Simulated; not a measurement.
# MgSc2S4 (Fd-3m): Rb_Mg, q = −1, part 2 of 2

One charge state (−1) of a substitutional impurity in MgSc2S4 (Fd-3m), run in a cell of 56 host atoms with 1 Mg taken out and 1 Rb put in.

Plane-wave PAW DFT, PBEsol; relaxation and single points of a defect supercell at fixed charge in a uniform background.

So far: The structure; Relaxation, PBEsol.

### 3. Single point

Level of this step: plane-wave PAW DFT, PBEsol; single point of a charged defect supercell on the structure relaxed with PBEsol.

This run also reports how far each state near the gap is spread.

qm1.point/input.yaml reads:

```yaml
crystal:
  checkpoint: "../qm1.relax_smeared.run"
  host: checkpoint
total_charge: -1
basis:
  ecutwfc: 420
  xc_grid: 2
hamiltonian:
  xc: pbesol
kpoints:
  mp_grid: { grid: [1, 1, 1] }
scf:
  occupations: { method: fermi_dirac, width: 0.01 }
  max_iter: 60
output:
  forces: true
  eigenvalues: true
  charged_corrections:
    epsilon: 6.61
    static_epsilon: 15.67
    defect_position: [0.25, 0.75, 0.75]
  eigenstates: { localisation: true }
  populations: true
  band_densities: [{ bands: [v1, v1] }, { bands: [c1, c1] }]
  write_density: true
  write_potential: true
  volumetric_format: npy
  elf: true
checkpoint:
  read: "../qm1.relax_smeared.run"
  write: "../qm1.point.run"
  compress: false
  write_wavefunctions: false
  write_every: 100000
```

On the command line:

```console
$ dft run input.yaml --threads 4 --pin off --max-ram 7536MiB --backend cpu --events-out ev --progress --plain --runs-dir out
```

Numbers of over 12 decimals in the logs are rounded to 6 here.

Output:

```text
[...]
crystal.checkpoint: the structure is that of <dir>, a `relax` run, at its step 6: its result, under pbesol at a charge of -1 e; 56 atoms read, 0 with a starting moment; crystal.structure_sha256 for this input is
[...]
Crystal: 56 atoms, lattice volume = 1184.527 Å³
Basis set: ecut = 420 eV, 23031 PW (Γ), exchange–correlation on 144×144×144 points (8 copies of the dense FFT grid, shifted against one another)
Bands: 280, of which v1, the nominal top of the filled ones, is band 224 counted from 1 (223 counted from 0)
Symmetry: 1 space group operations
[...]
k-points: 1
[...]
SCF iter   1: F=—  HF=-78792.141877 eV  |F-HF|=—  |Δ(HF+E_count)|=         —  Δρ=9.87e-7  dr2=2.54e-8  ethr=1.79e-11  ⟨swp⟩=3.0  Hψ=691  notcnv=0
[...]
SCF iter   2: F=-78792.141877 eV  HF=-78792.141877 eV  |F-HF|=9.84e-9  |Δ(HF+E_count)|=   9.95e-9  Δρ=6.99e-7  dr2=1.44e-8  ethr=5.66e-12  ⟨swp⟩=7.0  Hψ=1380  notcnv=0
SCF 1 converged in 2 iterations: F = -78792.141877 eV  dr2 = 1.44e-8
[...]
SCF converged after 2 iterations
Free energy (F): -78792.141877 eV
[...]
Internal energy: -78792.141877 eV  (E = F + TS)
E sigma→0 (E₀):  -78792.141877 eV
Fermi energy:    6.864119 eV
[...]
--- Forces (eV/Å), atoms counted from 1 ---
  atom   1  Mg     0.00249959    -0.00241441    -0.00158606
  atom   2  Mg     0.00238632     0.00275490     0.00237026
  [... 3 atoms left out ...]
  atom   6  Rb     0.00108508    -0.00000391     0.00118039
  [... 19 atoms left out ...]
  atom  26  S      0.00207989    -0.00171844    -0.00301053
  [... 6 atoms left out ...]
  atom  33  S      0.00033655    -0.00031581    -0.00045013
  [... 2 atoms left out ...]
  atom  36  S      0.00029245    -0.00160943    -0.00094876
  [... 1 atom left out ...]
  atom  38  S     -0.00186204    -0.00253353     0.00191992
  [... 3 atoms left out ...]
  atom  42  S      0.00329408     0.00277679     0.00152648
  [... 2 atoms left out ...]
  atom  45  S     -0.00177854     0.00001391    -0.00133268
  [... 3 atoms left out ...]
  atom  49  S     -0.00076601    -0.00155137     0.00082031
  atom  50  S     -0.00056405    -0.00130585     0.00048240
  [... 3 atoms left out ...]
  atom  54  S     -0.00190946     0.00130544    -0.00204269
  [... 2 atoms left out ...]
  max |Σ_I F_I| component: 2.84e-5 eV/Å
--- Charged-cell corrections in eV (Makov–Payne, q = -1.000 e, ε = 6.610 of the electrons, 15.670 with the ions) ---
[...]
E_corr1          = +0.292086  (monopole, q²α_M/2εL)
  F Makov-Payne    = n/a  (the rows are of the electrons' constant alone; dft place-levels tells what screens the charge)
[...]
--- Band table (eV) ---
[...]
--- Löwdin populations: 56 sites ---
  site symbol       q [e]
     0     Mg      8.5480
     1     Mg      8.5480
  [... 3 atoms left out ...]
     5     Rb      8.2713
  [... 19 atoms left out ...]
    25      S      6.5352
  [... 6 atoms left out ...]
    32      S      6.7402
  [... 2 atoms left out ...]
    35      S      6.7402
  [... 1 atom left out ...]
    37      S      6.5355
  [... 3 atoms left out ...]
    41      S      6.5357
  [... 2 atoms left out ...]
    44      S      6.7402
  [... 3 atoms left out ...]
    48      S      6.7401
    49      S      6.7403
  [... 3 atoms left out ...]
    53      S      6.5352
  [... 2 atoms left out ...]
  spilling = 0.004984 (of n_electrons = 448.000000)
--- Band densities, each state counted as filled ---
  window                                       electrons  max residual (eV)  cut levels
  bands: [v1, v1]                               2.000000             1.5e-9           1
  bands: [c1, c1]                               2.000000             7.7e-6           1
```

It took 3.2 s on 4 threads of Intel Xeon 6975P-C (Granite Rapids), shared host; peak memory 1.3 GiB.

From eigenstates.tsv, first k-point; energies on the run's zero. The participation number counts the atoms that a state is spread over, of 56; bands count from 0.

```csv
spin,band,energy (eV),occupation,participation,largest share on,share
both,218,5.703,2.00,20.1,S42,0.10
both,219,5.705,2.00,21.9,S38,0.10
both,220,5.706,2.00,20.6,S26,0.10
both,221,6.071,2.00,33.5,S42,0.06
both,222,6.072,2.00,35.6,S38,0.05
both,223,6.073,2.00,33.9,S26,0.05
both,224,7.652,0.00,29.7,Sc11,0.05
both,225,7.652,0.00,29.7,Sc11,0.05
both,226,7.687,0.00,27.5,Sc23,0.08
both,227,8.126,0.00,30.1,Sc20,0.05
both,228,8.126,0.00,30.1,Sc21,0.05
```

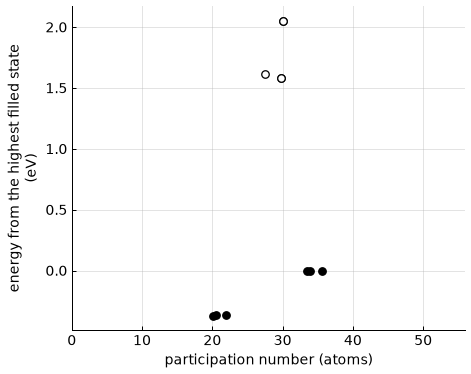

States next to the filling edge at the first k-point: energy against spread. Filled marks are occupied, open marks empty.

Under PBEsol at the zone centre alone, the highest filled state is spread over 34 of 56 atoms, and the lowest empty one, 1.58 eV above it, is spread over 30 of 56 atoms.

Löwdin populations of the atoms near the centre, and their excess over far atoms of the same element, which can also hold differences between inequivalent host sites (the log counts sites from 0):

```csv
atom,distance from the centre (Å),electrons,excess
Rb6,0.01,8.271,-
S42,2.79,6.536,-0.183
S38,2.80,6.535,-0.183
S54,2.80,6.535,-0.183
S26,2.80,6.535,-0.183
S36,4.35,6.740,0.022
S33,4.36,6.740,0.022
S45,4.36,6.740,0.022
```

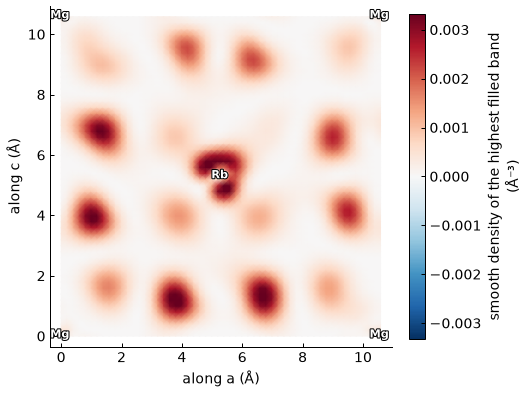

Smooth density of the highest filled band in the ac plane at fractional y = 0.750, through the centre, with atoms of Rb and Mg within 0.45 Å of it.

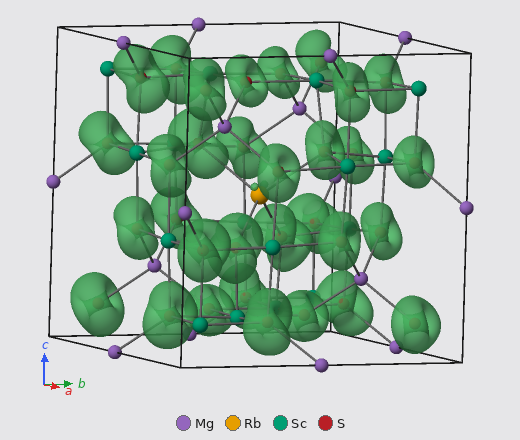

Surface of smooth density of the highest filled band = 0.0063 Å⁻³, which holds about 50 % of the integral of its size.

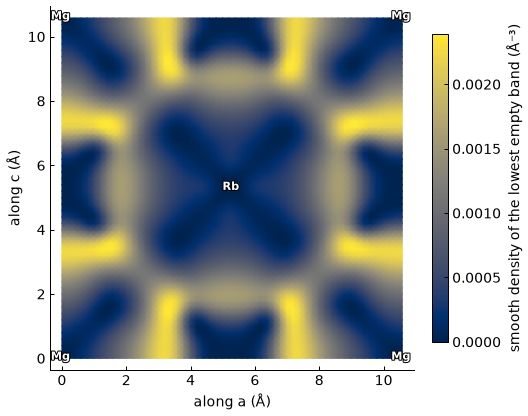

Smooth density of the lowest empty band in the ac plane at fractional y = 0.750, through the centre, with atoms of Rb and Mg within 0.45 Å of it.

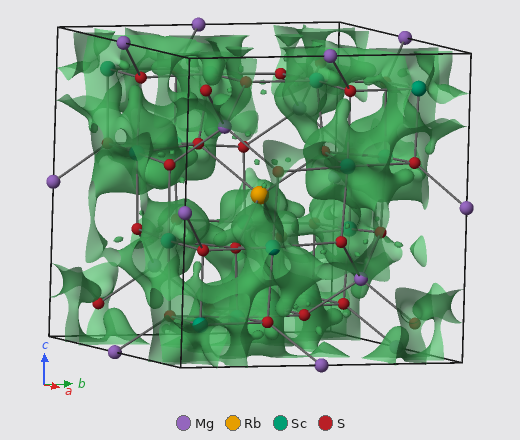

Surface of smooth density of the lowest empty band = 0.0021 Å⁻³, which holds about 70 % of the integral of its size.

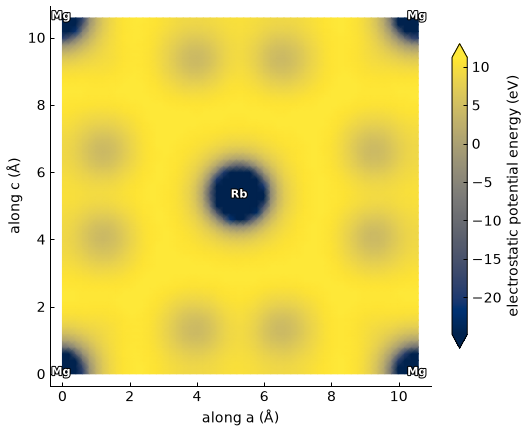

Electrostatic potential energy in the ac plane at fractional y = 0.750, through the centre, with atoms of Rb and Mg within 0.45 Å of it. With pseudopotentials it is smooth inside the atoms' cores, unlike the true potential.

From the caveats of place-levels on the PBEsol run of this state at the zone centre alone, each cut to its opening words:

- charge −1: it parts from the run at its places by a charge that spreads by about 4.6 Å along one vector (1.8 Å or more is wide), by its potential at epsilon 6.61, taken [...]
- charge −1: its only k-point is the zone centre, where a defect's energies can be off by tenths of an eV or more
- charge −1: its alignment with the host at atomic sites is doubtful: the mean over the far sites moves by +0.0627 eV from their farther parts to their nearer, more than [...]

### 4. What came out

| Property | Result |
| --- | --- |
| charge | −1 |
| total moment | none, the run has no spin polarisation |
| energy gained in the first finished relaxation of this state as set up | 3.28 eV, from the randomly displaced start |
| largest displacement from the ideal sites | 0.36 Å |
| neighbours of Rb6 | S 2.80, S 2.80, S 2.80, S 2.80, S 4.35, S 4.35, S 4.35, S 4.35, S 4.36, S 4.36, S 4.36, S 4.36, S 4.36, S 4.36 Å |
| move of Rb6 off its site | 0.01 Å |
| highest filled state at the first k-point | spread over 34 of 56 atoms |
| lowest empty state at the first k-point | 1.58 eV above it, spread over 30 of 56 atoms |

In words: At charge −1 the cell relaxes by 3.28 eV from its start (a figure that depends in part on that start) in its first finished relaxation; after the last one (PBEsol) atoms stand up to 0.36 Å from the ideal sites; at the first k-point the highest filled state is spread over 34 of 56 atoms and the lowest empty one lies 1.58 eV above it. place-levels (PBEsol) holds charge −1 at 0 μB. The energy fell by 3.281 eV from the randomly displaced start; against the sites as typed, S26 ends farthest off, by 0.36 Å, once the mean shift is taken out. Against a neutral run at the same places, place-levels reads the difference in charge as wide (4.61 Å where it is widest against the cell, wide from 1.83 Å); the carrier so read can be that of either run. Keep in mind: sampling at the zone centre alone can move energies of charged and open-shell states by tenths of an eV or more in cells of this size; PBEsol makes the gap too small and tends to spread out bound carriers.

[Logs are printed without paths, hosts, clocks, repeated set-up lines and the standing remarks that a program may print on its own settings, such as how far it seeks lower states.]

[Hosts, paths, dates, database ids (printed as entryN), source tags and the programs' standing remarks are cut or masked in the printed files.]

[A defect's name tells the site on which it was built; relaxed atoms can leave that site.]

[For some hosts the program warned that the k-mesh of the response run may be too coarse for force constants and the static dielectric constant; such warnings are not shown here.]
